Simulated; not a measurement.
# Bands of HfO₂ along high-symmetry lines

HfO₂, tetragonal, space group P4₂/nmc (No. 137); a = 3.567 Å and c = 5.166 Å. These bands were taken from an r²SCAN calculation by the program (a plane-wave cutoff of 600 eV and 6 × 6 × 4 k-points). Dots are the computed points. Zero is the top of the valence band.

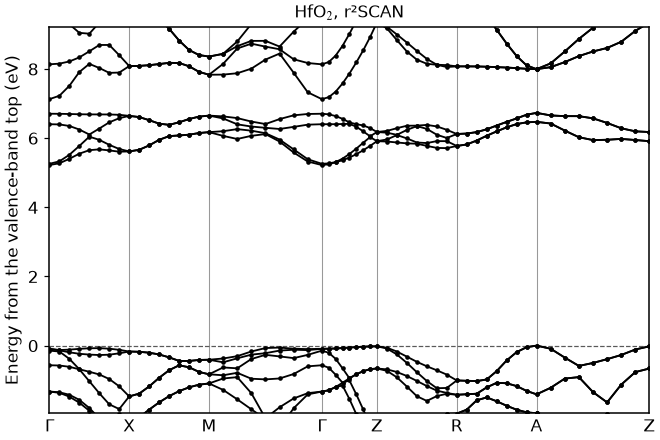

Along this path the valence-band top lies at A and the conduction-band bottom at Γ. The gap between them is 5.22 eV and indirect; the smallest vertical gap is 5.32 eV, at Γ. The run leaves out spin–orbit coupling, which for Hf splits and shifts bands noticeably. Pure HfO₂ takes this form only at high temperature.

| point | highest filled (eV) | lowest empty (eV) | difference (eV) |
| --- | --- | --- | --- |
| Γ | −0.09 | 5.22 | 5.32 |
| X | −0.17 | 5.62 | 5.79 |
| M | −0.41 | 6.17 | 6.58 |
| Z | −0.02 | 5.91 | 5.93 |
| R | −1.01 | 5.77 | 6.78 |
| A | 0.00 | 6.47 | 6.47 |

Cost of the run (SCF, dense-mesh levels and bands, from a saved state, r2SCAN, HfO2, 6 atoms, k-mesh 6×6×4, cutoff 600 eV, dense mesh 12×12×8): 15 s of wall time on 4 threads of Arm Neoverse V1, shared host. The earlier runs whose files it reads are not counted.
